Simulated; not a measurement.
# LiB+ (doublet): one geometry, many settings at distance B1–Li2 = 6.726 Å

What do other methods and options give for LiB+ (doublet) at this geometry, and how long do they take?

The runs use an electronic-structure code, Gaussian basis; the settings change from run to run.

37 further runs of the same task are left out: 13 for a known fault of the program, 22 that didn't finish, 2 set aside as unsound or not needed. Runs told in other sessions of the task aren't counted.

## (1) What is computed

The geometry derives from a PBE0/def2-TZVP stationary point (not a proven minimum). One bond is set to the value named and the two fragments are kept rigid.

2 atoms, charge 1, spin multiplicity 2.

Atoms are counted from 1 here; the program's logs count them from 0.

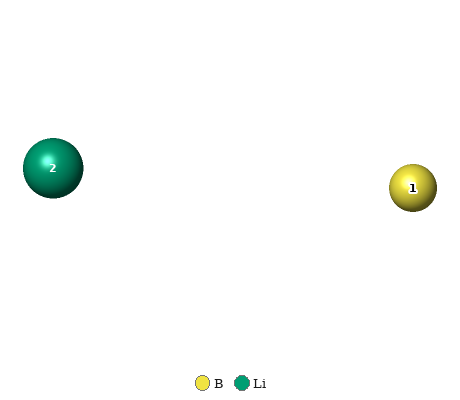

The structure; boron yellow, lithium teal; atoms are numbered from 1 in the order of the file.

## (2) CCSDT on ROHF/6-31G

in.yaml

```yaml
crystal:
  periodic: [false, false, false]
  atoms:
    - {symbol: B, position_ang: [0.000000, 0.000000, 0.000000]}
    - {symbol: Li, position_ang: [0.000000, 0.000000, 6.726000]}
basis:
  gaussian: {orbitals: 6-31G}
total_charge: 1
magnetization: {spin_polarized: false, initial_magnetization: 1}
correlation: {method: ccsdt, electrons: outside_noble_gas}
output: {forces: true}
```

Started as:

```sh
> dft run in.yaml --threads 1 --pin off --events-out ev --progress --plain --max-ram 2393MiB
```

The program printed, shortened:

```text
Functional definition: HF
  name "HF"
  cite "Fock, Z. Phys. 61, 126 (1930) doi:10.1007/BF01340294"
  parent pbe
[...]
366 factors; integrals over basis functions are off by at most 5.5e-8 eV
[...]
mean field -864.13880433 eV, -31.7565153247 hartree, gradient 2.9e-6 eV, S^2 0.750000; 7 other end points of the search recorded, 0 dependent functions left out
[...]
determinant -864.13880433 eV, -31.7565153247 hartree, with singles and doubles -865.28715578 eV, -31.7987164623 hartree
determinant -864.08786227 eV, -31.7546432388 hartree, with singles and doubles -865.23884817 eV, -31.7969411901 hartree
determinant -861.73450242 eV, -31.6681588593 hartree, with singles and doubles -863.32787520 eV, -31.7267142289 hartree
determinant -864.13880433 eV, -31.7565153247 hartree, with singles and doubles -865.28238186 eV, -31.7985410239 hartree
determinant -864.08786227 eV, -31.7546432388 hartree, with singles and doubles -865.23019976 eV, -31.7966233671 hartree
[...]
2 core orbitals not correlated: weight in the atoms' cores, before any rotation towards them, 1.000 or more for the frozen orbitals, at most 0.000 for the correlated occupied ones
reference -864.13880433 eV, -31.7565153247 hartree; 2, 1 occupied and 14, 15 virtual orbitals, 366 factors
second order -0.62434674 eV of doubles, -0.00213525 eV of singles
cycle   1  -0.89859093 eV  change   -2.7e-1 eV  update   6.2e-2
[...]
cycle  26  -1.15739898 eV  change   -2.3e-9 eV  update   1.2e-8
[...]
Total energy: -865.29620331 eV, -31.7990489527 hartree
Atom 0 at     0.000000     0.000000     0.000000 Å, force    -0.000000    -0.000000     0.035758 eV/Å
Atom 1 at     0.000000     0.000000     6.726000 Å, force     0.000000     0.000000    -0.035758 eV/Å
Dipole moment:    -0.000000    -0.000000     4.139825 e Å
```

Wall time 2.1 s (1 thread of Arm Neoverse N1, shared host).

From the report: correlation -1.1574 eV; T1 0.009; largest double amplitude 0.12.

## (3) CCSDT(Q) on ROHF/6-31G

Edit in.yaml of step 2 so:

```diff
@@ -9,3 +9,4 @@
 magnetization: {spin_polarized: false, initial_magnetization: 1}
-correlation: {method: ccsdt, electrons: outside_noble_gas}
+correlation: {method: ccsdt_q, electrons: outside_noble_gas}
+scf: {lower_state_search: light}
 output: {forces: true}
```

Launched as before.

The program printed, shortened:

```text
Functional definition: HF
  name "HF"
  cite "Fock, Z. Phys. 61, 126 (1930) doi:10.1007/BF01340294"
  parent pbe
[...]
366 factors; integrals over basis functions are off by at most 5.5e-8 eV
[...]
mean field -864.13880433 eV, -31.7565153247 hartree, gradient 2.9e-6 eV, S^2 0.750000; 7 other end points of the search recorded, 0 dependent functions left out
[...]
determinant -864.13880433 eV, -31.7565153247 hartree, with singles and doubles -865.28715578 eV, -31.7987164623 hartree
determinant -864.08786227 eV, -31.7546432388 hartree, with singles and doubles -865.23884817 eV, -31.7969411901 hartree
determinant -861.73450242 eV, -31.6681588593 hartree, with singles and doubles -863.32787520 eV, -31.7267142289 hartree
determinant -864.13880433 eV, -31.7565153247 hartree, with singles and doubles -865.28238186 eV, -31.7985410239 hartree
determinant -864.08786227 eV, -31.7546432388 hartree, with singles and doubles -865.23019976 eV, -31.7966233671 hartree
[...]
2 core orbitals not correlated: weight in the atoms' cores, before any rotation towards them, 1.000 or more for the frozen orbitals, at most 0.000 for the correlated occupied ones
reference -864.13880433 eV, -31.7565153247 hartree; 2, 1 occupied and 14, 15 virtual orbitals, 366 factors
second order -0.62434674 eV of doubles, -0.00213525 eV of singles
cycle   1  -0.89859093 eV  change   -2.7e-1 eV  update   6.2e-2
[...]
cycle  26  -1.15739898 eV  change   -2.3e-9 eV  update   1.2e-8
perturbative correction 0.00000000 eV, 0.0000000000 hartree
[...]
Total energy: -865.29620331 eV, -31.7990489527 hartree
Atom 0 at     0.000000     0.000000     0.000000 Å, force    -0.000000    -0.000000     0.035758 eV/Å
Atom 1 at     0.000000     0.000000     6.726000 Å, force     0.000000     0.000000    -0.035758 eV/Å
Dipole moment:    -0.000000    -0.000000     4.139825 e Å
```

Run time: 3.2 s. Hardware: 1 thread of Arm Neoverse N1, shared host.

From the report: correlation -1.1574 eV; T1 0.009; largest double amplitude 0.12.

## (4) CCSDT/x2c-TZVPPall

in.yaml

```yaml
crystal:
  periodic: [false, false, false]
  atoms:
    - {symbol: B, position_ang: [0.000000, 0.000000, 0.000000]}
    - {symbol: Li, position_ang: [0.000000, 0.000000, 6.726000]}
basis:
  gaussian: {orbitals: x2c-TZVPPall}
total_charge: 1
magnetization: {spin_polarized: true, initial_magnetization: 1}
hamiltonian: {xc: {name: PBE}}
correlation: {method: ccsdt, electrons: valence}
```

Launched as before.

The program printed, shortened:

```text
Functional definition: PBE
  name "PBE"
  cite "Perdew, Burke & Ernzerhof, Phys. Rev. Lett. 77, 3865 (1996) doi:10.1103/PhysRevLett.77.3865"
  parent pbe
[...]
562 factors; integrals over basis functions are off by at most 2.0e-7 eV
[...]
mean field -867.51466921 eV, -31.8805760709 hartree, gradient 1.7e-6 eV, S^2 0.752497; 10 other end points of the search recorded, 0 dependent functions left out
1 core orbitals not correlated: weight in the atoms' cores, before any rotation towards them, 1.000 or more for the frozen orbitals, at most 0.000 for the correlated occupied ones
reference -864.03302964 eV, -31.7526281766 hartree; 3, 2 occupied and 46, 47 virtual orbitals, 562 factors
second order -2.08738618 eV of doubles, -0.39750942 eV of singles
cycle   1  -2.84335828 eV  change   -5.9e-1 eV  update   1.2e-1
[...]
cycle  18  -3.38641685 eV  change    3.7e-8 eV  update   9.7e-8
WARN: these amplitudes may be one of several solutions (largest doubles amplitude 0.12, level shift 2.29 eV)
Total energy: -867.41944649 eV, -31.8770767006 hartree
Relativity: scalar
```

Wall time 19 s (1 thread of Arm Neoverse N1, shared host).

From the report: ⟨S²⟩ of the determinant 0.752 (pure doublet: 0.75); correlation -3.3864 eV; T1 0.141; largest double amplitude 0.12. The orbitals are Kohn-Sham ones, so correlation energy and T1 don't compare with those on Hartree-Fock orbitals. The report flags that the cluster equations may have other roots.

## (5) CCSD(T) on UHF/def2-TZVP

in.yaml

```yaml
crystal:
  periodic: [false, false, false]
  atoms:
    - {symbol: B, position_ang: [0.000000, 0.000000, 0.000000]}
    - {symbol: Li, position_ang: [0.000000, 0.000000, 6.726000]}
basis:
  gaussian: {orbitals: def2-TZVP, point_charges: [{charge: 0.50, position_ang: [3.084, 0.655, -0.459]}]}
total_charge: 1
magnetization: {spin_polarized: true, initial_magnetization: 1}
correlation: {method: ccsd_t, electrons: outside_noble_gas}
output: {forces: true}
```

Launched as before.

The program printed, shortened:

```text
Functional definition: HF
  name "HF"
  cite "Fock, Z. Phys. 61, 126 (1930) doi:10.1007/BF01340294"
  parent pbe
[...]
342 factors; integrals over basis functions are off by at most 3.7e-4 eV
[...]
mean field -863.75331134 eV, -31.7423487188 hartree, gradient 2.9e-6 eV, S^2 0.761347; 15 other end points of the search recorded, 0 dependent functions left out
determinant -863.75331134 eV, -31.7423487188 hartree, with singles and doubles -865.54551443 eV, -31.8082109676 hartree
determinant -863.56475433 eV, -31.7354193765 hartree, with singles and doubles -865.35998976 eV, -31.8013930617 hartree
determinant -863.51594081 eV, -31.7336255125 hartree, with singles and doubles -865.31266731 eV, -31.7996539936 hartree
determinant -863.75331134 eV, -31.7423487188 hartree, with singles and doubles -865.48861451 eV, -31.8061199338 hartree
determinant -863.56475433 eV, -31.7354193765 hartree, with singles and doubles -865.30753735 eV, -31.7994654711 hartree
determinant -863.51594081 eV, -31.7336255125 hartree, with singles and doubles -865.26071944 eV, -31.7977449447 hartree
2 core orbitals not correlated: weight in the atoms' cores, before any rotation towards them, 1.000 or more for the frozen orbitals, at most 0.000 for the correlated occupied ones
reference -863.75331134 eV, -31.7423487188 hartree; 2, 1 occupied and 41, 42 virtual orbitals, 342 factors
second order -1.17503687 eV of doubles, -0.00000000 eV of singles
cycle   1  -1.73530259 eV  change    5.7e-7 eV  update   4.3e-6
[...]
cycle  14  -1.73530293 eV  change    3.5e-8 eV  update   5.9e-8
perturbative correction -0.03535699 eV, -0.0012993455 hartree
[...]
Total energy: -865.52397127 eV, -31.8074192708 hartree
Atom 0 at     0.000000     0.000000     0.000000 Å, force     0.180650     0.038368    -0.041836 eV/Å
Atom 1 at     0.000000     0.000000     6.726000 Å, force    -0.041254    -0.008762     0.111062 eV/Å
Dipole moment:    -0.148881    -0.031620     4.175196 e Å
```

Run time: 4.9 s. Hardware: 1 thread of Arm Neoverse N1, shared host.

From the report: ⟨S²⟩ of the determinant 0.761 (pure doublet: 0.75); correlation -1.7707 eV; T1 0.017; largest double amplitude 0.11.

## (6) All runs side by side

 † marks a result that the program doubts.

| level | correlated | functions | energy (eV) | time |
| --- | --- | --- | --- | --- |
| CCSDT on ROHF/6-31G | outside noble gas | 18 | -865.2962 | 2.1 s |
| CCSDT(Q) on ROHF/6-31G | outside noble gas | 18 | -865.2962 | 3.2 s |
| CCSDT/x2c-TZVPPall (on PBE orbitals) † | valence | 50 | -867.4194 | 19 s |
| CCSD(T) on UHF/def2-TZVP (beside a point charge) | outside noble gas | 45 | -865.5240 | 4.9 s |

## (7) Results

```
quantity                                         value
    runs                                             4
quickest                    CCSDT on ROHF/6-31G, 2.1 s
 slowest  CCSDT/x2c-TZVPPall (on PBE orbitals) †, 19 s
```

Total energies in different bases, with other cores or another treatment of relativity can't be set against each other. CCSDT/x2c-TZVPPall (on PBE orbitals) † took 9 times as long as CCSDT on ROHF/6-31G; the jobs differ in more than the method.
